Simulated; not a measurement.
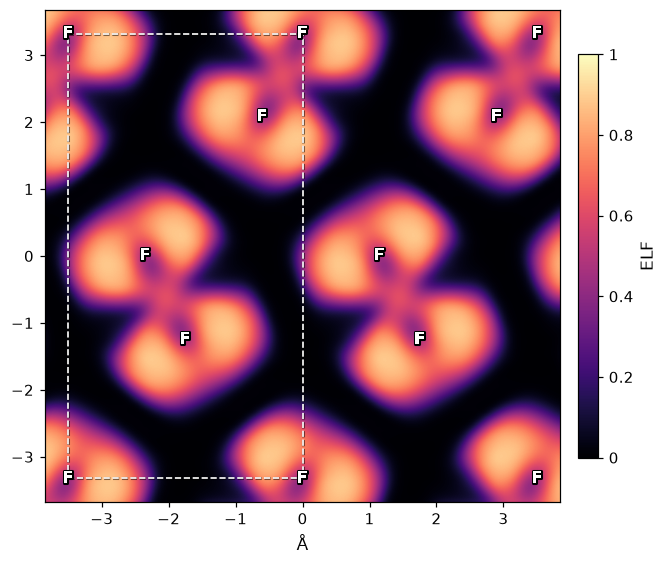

Figure. F. Electron localisation function on the (100) plane of the conventional cell.

Space group C2/c; not relaxed (largest force 1.2 eV/Å); computed pressure about 4 GPa in this cell.

Level of theory: DFT PBE+D3(BJ), scalar-relativistic, plane waves, PAW.

### What do the fields say about this system?

The section cuts through F sites.
F–F (1.39 Å): the ELF peaks at about 0.60 between the atoms.
The ELF also peaks beside F, away from the bonds: lone-pair regions.

The PBE+D3(BJ) single point behind this (4 atoms in its input) needed 5.1 s (wall time) on one thread of Arm Neoverse V2, with a peak memory of 0.35 GiB. The host was shared, so the time is rough. The program was a development build.
